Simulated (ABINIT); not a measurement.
**Geometry relaxation, with input and output: RbBr (part 1 of 2)**

RbBr (Fm-3m, 2 atoms in the cell), computed with Kohn-Sham DFT of a periodic cell, PBEsol, PseudoDojo NC SR PBEsol v0.4.1 standard, no spin polarisation (ABINIT 10.8.3).

The structure derives from an entry of the Crystallography Open Database.

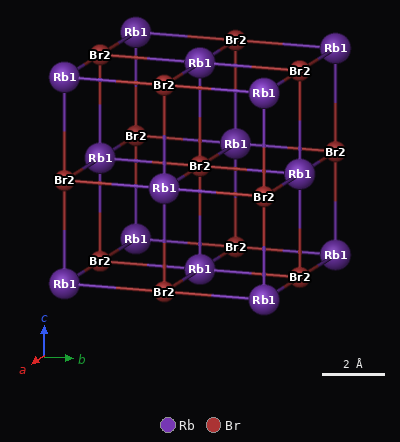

The structure as given in the input (ball-and-stick view of the cell 4 times as large as that of the calculation, set on its symmetry axes, seen slightly off an axis; atoms are numbered from 1 in the order of the input).

Input
```
# Pseudopotentials
pp_dirpath "./"
pseudos "Rb.upf, Br.upf"

# Structure
acell 4.8465098783 4.8465098783 4.8465098783 Angstrom
rprim
     0.0000000000     0.7071067812     0.7071067812
     0.7071067812     0.0000000000     0.7071067812
     0.7071067812     0.7071067812     0.0000000000
ntypat 2
znucl 37 35
natom 2
typat 1 2
chkprim 0
chksymtnons 0
tolsym 1.0e-6
xred
            0.0            0.0            0.0
            1/2            1/2            1/2

# Plane-wave basis
ecut 23.0
ecutsm 0.5

# k points
kptopt 1
ngkpt 5 5 5
nshiftk 1
shiftk 0.0 0.0 0.0

# Exchange and correlation
ixc -116133

# Bands and occupations
nband 12
occopt 3
tsmear 0.05 eV

# SCF cycle
nstep 80
tolvrs 1.0e-12

# Output
iomode 3
prteig 0
prtebands 0
prtwf 0
prtden 0

# Relaxation
ionmov 2
optcell 2
ntime 50
tolmxf 2.0e-5
dilatmx 1.08
```

Command:
```bash
abinit run.abi > log 2>&1
```

Output
```
.Version 10.8.3 of ABINIT
 Symmetries : space group Fm -3 m (#225); Bravais cF (face-center cubic)
================================================================================
 Values of the parameters that define the memory need of the present run
     intxc =       0    ionmov =       2      iscf =       7    lmnmax =       6
     lnmax =       6     mgfft =      45  mpssoang =       3    mqgrid =    3001
     natom =       2  nloc_mem =       1    nspden =       1   nspinor =       1
    nsppol =       1      nsym =      48    n1xccc =    2501    ntypat =       2
    occopt =       3   xclevel =       2
       mpw =        3626          nfft =       91125          nkpt =          10
================================================================================
================================================================================

--------------------------------------------------------------------------------
------------- Echo of variables that govern the present computation ------------
--------------------------------------------------------------------------------
 -outvars: echo values of preprocessed input variables --------
            acell      9.1585763365E+00  9.1585763365E+00  9.1585763365E+00 Bohr
              amu      8.54678000E+01  7.99040000E+01
          chkprim           0
      chksymtnons           0
          dilatmx      1.08000000E+00
             ecut      2.30000000E+01 Hartree
           ecutsm      5.00000000E-01 Hartree
           ionmov           2
              ixc     -116133
         kptrlatt        5    0    0      0    5    0      0    0    5
          kptrlen      4.57928817E+01
            natom           2
            nband          12
            ngfft          45      45      45
             nkpt          10
            nstep          80
             nsym          48
            ntime          50
           ntypat           2
           occopt           3
          optcell           2
           prtden           0
        prtebands           0
           prteig           0
            prtwf           0
            rprim      0.0000000000E+00  7.0710678120E-01  7.0710678120E-01
                       7.0710678120E-01  0.0000000000E+00  7.0710678120E-01
                       7.0710678120E-01  7.0710678120E-01  0.0000000000E+00
          spgroup         225
           tolmxf      2.00000000E-05
           tolsym      1.00000000E-06
           tolvrs      1.00000000E-12
           tsmear      1.83746611E-03 Hartree
            typat      1  2
           xangst      0.0000000000E+00  0.0000000000E+00  0.0000000000E+00
                       3.4270000001E+00  3.4270000001E+00  3.4270000001E+00
            xcart      0.0000000000E+00  0.0000000000E+00  0.0000000000E+00
                       6.4760914337E+00  6.4760914337E+00  6.4760914337E+00
             xred      0.0000000000E+00  0.0000000000E+00  0.0000000000E+00
                       5.0000000000E-01  5.0000000000E-01  5.0000000000E-01
            znucl       37.00000   35.00000

================================================================================

 chkinp: Checking input parameters for consistency.

================================================================================
== DATASET  1 ==================================================================

--- !DatasetInfo
iteration_state: {dtset: 1, }
dimensions: {natom: 2, nkpt: 10, mband: 12, nsppol: 1, nspinor: 1, nspden: 1, mpw: 3626, }
cutoff_energies: {ecut:  23.0, pawecutdg:  -1.0, }
electrons: {nelect:   1.60000000E+01, charge:   0.00000000E+00, occopt:   3.00000000E+00, tsmear:   1.83746611E-03, }
meta: {optdriver: 0, ionmov: 2, optcell: 2, iscf: 7, paral_kgb: 0, }
...

 Real(R)+Recip(G) space primitive vectors, cartesian coordinates (Bohr,Bohr^-1):
 R(1)=  0.0000000  6.4760914  6.4760914  G(1)= -0.0772071  0.0772071  0.0772071
 R(2)=  6.4760914  0.0000000  6.4760914  G(2)=  0.0772071 -0.0772071  0.0772071
 R(3)=  6.4760914  6.4760914  0.0000000  G(3)=  0.0772071  0.0772071 -0.0772071
 Unit cell volume ucvol=  5.4321144E+02 bohr^3
 Angles (23,13,12)=  6.00000000E+01  6.00000000E+01  6.00000000E+01 degrees

 getcut: wavevector=  0.0000  0.0000  0.0000  ngfft=  45  45  45
         ecut(hartree)=     26.827   => boxcut(ratio)=   2.06050

--- Pseudopotential description ------------------------------------------------
- pspini: atom type   1  psp file is ./Rb.upf
  37.00000   9.00000  180301                  znucl, zion, pspdat
12 -116133 2 -1 2280                          pspcod,pspxc,lmax,lloc,mmax
     nproj     2     2     2

- pspini: atom type   2  psp file is ./Br.upf
  35.00000   7.00000  180301                  znucl, zion, pspdat
12 -116133 2 -1 1098                          pspcod,pspxc,lmax,lloc,mmax
     nproj     2     2     2

   7.26933399E+02                                ecore*ucvol(ha*bohr**3)
--------------------------------------------------------------------------------

================================================================================

=== [ionmov= 2] Broyden-Fletcher-Goldfarb-Shanno method (forces)
================================================================================

--- Iteration: ( 1/50) Internal Cycle: (1/1)
--------------------------------------------------------------------------------

---SELF-CONSISTENT-FIELD CONVERGENCE--------------------------------------------

--- !BeginCycle
iteration_state: {dtset: 1, itime: 1, icycle: 1, }
solver: {iscf: 7, nstep: 80, nline: 4, wfoptalg: 0, }
tolerances: {tolvrs: 1.00E-12, }
...

     iter   Etot(hartree)      deltaE(h)  residm     vres2
 ETOT  1  -42.871621281309    -4.287E+01 2.342E-02 9.183E+01
 ETOT  2  -42.887686333487    -1.607E-02 2.987E-03 3.903E+00
 ETOT  3  -42.888115962422    -4.296E-04 6.870E-04 5.805E-01
 ETOT  4  -42.888135281013    -1.932E-05 2.297E-04 4.148E-02
 ETOT  5  -42.888136360864    -1.080E-06 1.178E-04 4.649E-04
 ETOT  6  -42.888136376922    -1.606E-08 1.072E-04 5.672E-06
 ETOT  7  -42.888136377122    -1.994E-10 4.006E-05 1.354E-07
 ETOT  8  -42.888136377129    -7.752E-12 4.869E-05 2.808E-09
 ETOT  9  -42.888136377129     2.771E-13 1.965E-05 1.256E-10
 ETOT 10  -42.888136377127     1.691E-12 2.139E-05 8.982E-13

 At SCF step   10       vres2   =  8.98E-13 < tolvrs=  1.00E-12 =>converged.

 Cartesian components of stress tensor (hartree/bohr^3)
  sigma(1 1)=  1.94016372E-06  sigma(3 2)=  0.00000000E+00
  sigma(2 2)=  1.94016372E-06  sigma(3 1)=  0.00000000E+00
  sigma(3 3)=  1.94016372E-06  sigma(2 1)=  0.00000000E+00

--- !ResultsGS
iteration_state: {dtset: 1, itime: 1, icycle: 1, }
comment   : Summary of ground state results
lattice_vectors:
- [  0.0000000,   6.4760914,   6.4760914, ]
- [  6.4760914,   0.0000000,   6.4760914, ]
- [  6.4760914,   6.4760914,   0.0000000, ]
lattice_lengths: [   9.15858,    9.15858,    9.15858, ]
lattice_angles: [ 60.000,  60.000,  60.000, ] # degrees, (23, 13, 12)
lattice_volume:   5.4321144E+02
convergence: {deltae:  1.691E-12, res2:  8.982E-13, residm:  2.139E-05, diffor: null, }
etotal    :  -4.28881364E+01
entropy   :   0.00000000E+00
fermie    :   1.88081702E-02
cartesian_stress_tensor: # hartree/bohr^3
- [  1.94016372E-06,   0.00000000E+00,   0.00000000E+00, ]
- [  0.00000000E+00,   1.94016372E-06,   0.00000000E+00, ]
- [  0.00000000E+00,   0.00000000E+00,   1.94016372E-06, ]
pressure_GPa:  -5.7082E-02
xred      :
- [  0.0000E+00,   0.0000E+00,   0.0000E+00, Rb]
- [  5.0000E-01,   5.0000E-01,   5.0000E-01, Br]
cartesian_forces: # hartree/bohr
- [ -0.00000000E+00,  -0.00000000E+00,  -0.00000000E+00, ]
- [ -0.00000000E+00,  -0.00000000E+00,  -0.00000000E+00, ]
force_length_stats: {min:   0.00000000E+00, max:   0.00000000E+00, mean:   0.00000000E+00, }
...

 Integrated electronic density in atomic spheres:
 ------------------------------------------------
 Atom  Sphere_radius  Integrated_density
    1        2.00000          5.95784925
    2        2.00000          4.23996286

---OUTPUT-----------------------------------------------------------------------

 Cartesian coordinates (xcart) [bohr]
  0.00000000000000E+00  0.00000000000000E+00  0.00000000000000E+00
  6.47609143367252E+00  6.47609143367252E+00  6.47609143367252E+00
 Reduced coordinates (xred)
  0.00000000000000E+00  0.00000000000000E+00  0.00000000000000E+00
  5.00000000000000E-01  5.00000000000000E-01  5.00000000000000E-01
 Cartesian forces (fcart) [Ha/bohr]; max,rms= 0.00000E+00 0.00000E+00 (free atoms)
 -0.00000000000000E+00 -0.00000000000000E+00 -0.00000000000000E+00
 -0.00000000000000E+00 -0.00000000000000E+00 -0.00000000000000E+00
 Gradient of E wrt nuclear positions in reduced coordinates (gred)
  0.00000000000000E+00  0.00000000000000E+00  0.00000000000000E+00
  0.00000000000000E+00  0.00000000000000E+00  0.00000000000000E+00
 Scale of Primitive Cell (acell) [bohr]
  9.15857633649366E+00  9.15857633649366E+00  9.15857633649366E+00
 Real space primitive translations (rprimd) [bohr]
  0.00000000000000E+00  6.47609143367252E+00  6.47609143367252E+00
  6.47609143367252E+00  0.00000000000000E+00  6.47609143367252E+00
  6.47609143367252E+00  6.47609143367252E+00  0.00000000000000E+00
 Unitary Cell Volume (ucvol) [Bohr^3]=  5.43211444264985E+02
 Angles (23,13,12)= [degrees]
  6.00000000000000E+01  6.00000000000000E+01  6.00000000000000E+01
 Lengths [Bohr]
  9.15857633666790E+00  9.15857633666790E+00  9.15857633666790E+00
 Stress tensor in cartesian coordinates (strten) [Ha/bohr^3]
  1.94016371947523E-06  0.00000000000000E+00  0.00000000000000E+00
  0.00000000000000E+00  1.94016371947610E-06  0.00000000000000E+00
  0.00000000000000E+00  0.00000000000000E+00  1.94016371947610E-06
 Total energy (etotal) [Ha]= -4.28881363771273E+01

--- Iteration: ( 2/50) Internal Cycle: (1/1)
--------------------------------------------------------------------------------

---SELF-CONSISTENT-FIELD CONVERGENCE--------------------------------------------

--- !BeginCycle
iteration_state: {dtset: 1, itime: 2, icycle: 1, }
solver: {iscf: 7, nstep: 80, nline: 4, wfoptalg: 0, }
tolerances: {tolvrs: 1.00E-12, }
...

     iter   Etot(hartree)      deltaE(h)  residm     vres2
 ETOT  1  -42.888136505427    -4.289E+01 1.176E-05 4.827E-04
 ETOT  2  -42.888136555280    -4.985E-08 8.536E-06 5.339E-05
 ETOT  3  -42.888136556977    -1.697E-09 7.737E-06 8.776E-06
 ETOT  4  -42.888136557380    -4.022E-10 6.124E-06 3.294E-07
 ETOT  5  -42.888136557386    -6.665E-12 5.491E-06 9.826E-09
 ETOT  6  -42.888136557386     6.182E-13 4.378E-06 2.802E-10
 ETOT  7  -42.888136557385     8.100E-13 3.873E-06 7.531E-12
 ETOT  8  -42.888136557385    -4.761E-13 3.113E-06 5.806E-14

 At SCF step    8       vres2   =  5.81E-14 < tolvrs=  1.00E-12 =>converged.

 Cartesian components of stress tensor (hartree/bohr^3)
  sigma(1 1)=  1.85997289E-06  sigma(3 2)=  0.00000000E+00
  sigma(2 2)=  1.85997289E-06  sigma(3 1)=  0.00000000E+00
  sigma(3 3)=  1.85997289E-06  sigma(2 1)=  0.00000000E+00
```

The PBEsol cell relaxation behind this (2 atoms in its input) took 36 s of wall time on one thread of Arm Neoverse V2. The host was shared with other jobs, which can slow a run.
